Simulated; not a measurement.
# PH4− (triplet): inputs that go wrong

2 inputs are run for PH4− (triplet) as typed; the log has to tell whether the result can be used and what must change.

Computed with an electronic-structure code, Gaussian basis. Level: the settings change from run to run.

24 further runs of the same task are left out: 4 for a known fault of the program, 7 that didn't finish, 13 set aside as unsound or not needed.

## Step 1: The geometry

The geometry is a PBE0/def2-TZVPD stationary point (not a proven minimum).

5 atoms, charge -1, spin multiplicity 3.

Atoms are counted from 1 here; the program's logs count them from 0.

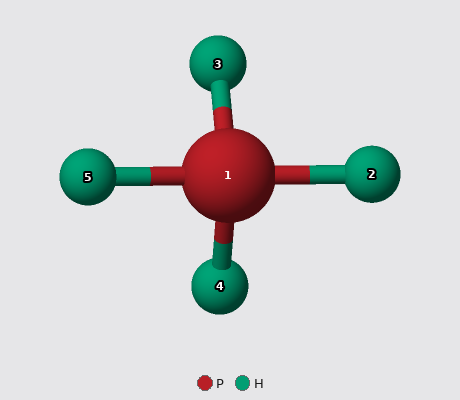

The structure; phosphorus red, hydrogen teal; atoms are numbered from 1 in the order of the file.

## Step 2: Try 1

File in.yaml:

```yaml
crystal:
  periodic: [false, false, false]
  atoms:
    - {symbol: P, position_ang: [0.041622, 0.000000, 0.000000]}
    - {symbol: H, position_ang: [0.182325, 0.000000, -1.504740]}
    - {symbol: H, position_ang: [-0.821841, 1.169392, 0.000000]}
    - {symbol: H, position_ang: [-0.821841, -1.169392, 0.000000]}
    - {symbol: H, position_ang: [0.182325, 0.000000, 1.504740]}
basis:
  gaussian: {orbitals: "6-31G*"}
total_charge: -1
magnetization: {spin_polarized: false, initial_magnetization: 2}
correlation: {active_space: {ras: {orbitals: [4, 2, 16], electrons: 11, max_holes: 2, max_particles: 2}, fixed_orbitals: true}}
```

Command:

```sh
dft run in.yaml --threads 1 --pin off --events-out ev --progress --plain --max-ram 2393MiB
```

Standard output:

```text
Functional definition: HF
  name "HF"
  cite "Fock, Z. Phys. 61, 126 (1930) doi:10.1007/BF01340294"
  parent pbe
  exchange = exact_x
  correlation = 0
293 factors; integrals over basis functions are off by at most 9.5e-4 eV
mean field evaluation 1: about -9326.5715 eV, gradient 1.4e1 eV
mean field evaluation 2: about -9326.6707 eV, gradient 1.4e1 eV
mean field evaluation 4: about -9327.7414 eV, gradient 1.5e0 eV
mean field evaluation 8: about -9327.7762 eV, gradient 1.5e-1 eV
mean field evaluation 16: about -9327.7767 eV, gradient 2.7e-6 eV
a density is far from that of the atoms, so the factors are made again for it
331 factors; integrals over basis functions are off by at most 5.2e-5 eV
mean field evaluation 32: about -9327.7767 eV, gradient 1.4e-6 eV
mean field -9327.77669260 eV, -342.7894708590 hartree, gradient 2.9e-6 eV, S^2 2.000000; 1 other end points of the search recorded, 0 dependent functions left out
reference -9327.77669260 eV, -342.7894708590 hartree; 11, 9 occupied and 16, 18 virtual orbitals, 331 factors
Error: 11 electrons in 22 orbitals form no window around the highest filled level of the reference
```

Run time: 0.21 s. Hardware: 1 thread of Arm Neoverse V1, shared host.

Diagnosis: The run stopped with an error. The electron count of the restricted space is wrong. To mend it, count the correlated electrons again.

## Step 3: Try 2

File in.yaml:

```yaml
crystal:
  periodic: [false, false, false]
  atoms:
    - {symbol: P, position_ang: [0.041622, 0.000000, 0.000000]}
    - {symbol: H, position_ang: [0.182325, 0.000000, -1.504740]}
    - {symbol: H, position_ang: [-0.821841, 1.169392, 0.000000]}
    - {symbol: H, position_ang: [-0.821841, -1.169392, 0.000000]}
    - {symbol: H, position_ang: [0.182325, 0.000000, 1.504740]}
basis:
  gaussian: {orbitals: cc-pVDZ}
total_charge: -1
magnetization: {spin_polarized: false, initial_magnetization: 2}
hamiltonian: {xc: pbe0}
correlation: {method: fic_mrcisd_q, electrons: valence, active_space: {window: {electrons: 4, orbitals: 4}}}
```

Launched as before.

Standard output:

```text
Error: invalid value for `correlation.active_space`: it starts from restricted Hartree–Fock orbitals; set hamiltonian.xc: hf without magnetization.spin_polarized
```

It took 0.03 s on 1 thread of Arm Neoverse V1, shared host.

Diagnosis: The run was refused. An active space is asked on a functional's orbitals. To mend it, start from Hartree-Fock.

## Step 4: How the runs ended

| try | level | ended | cause | time |
| --- | --- | --- | --- | --- |
| 1 | CISD/6-31G* | stopped by an error | the electron count of the restricted space is wrong | 0.21 s |
| 2 | MRCISD+Q(4,4)/cc-pVDZ | refused | an active space is asked on a functional's orbitals | 0.03 s |

1 stopped by an error, 1 refused.
